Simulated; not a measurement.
# Band structure of SrVO₃ by spin

SrVO₃ (space group Pm3̄m, No. 221), with a = 3.841 Å. Computed with LDA+U (a plane-wave cutoff of 420 eV and 6 × 6 × 6 k-points). The cell of 5 atoms carries a moment of 1.00 μB. Zero is the Fermi level, the same for both spins.

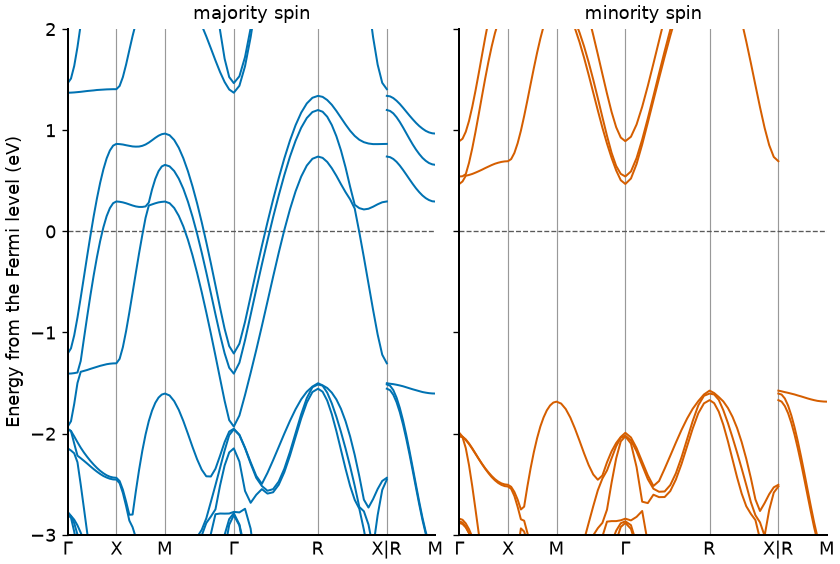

Three majority bands cross the Fermi level. The minority spin has a gap of 2.04 eV at the Fermi level on these lines, from −1.57 to 0.47 eV. So on these lines only one spin has states at the Fermi level, the mark of a half-metal. The bands are those of this one magnetic state; whether another order of the moments lies lower isn't tested here.

Run time: 4.4 min on 2 threads of Arm Neoverse N1, shared host (SCF, bands and DOS, LDA+U, spin-polarised, SrVO3, 5 atoms, k-mesh 6×6×6, cutoff 420 eV, dense mesh 12×12×12).
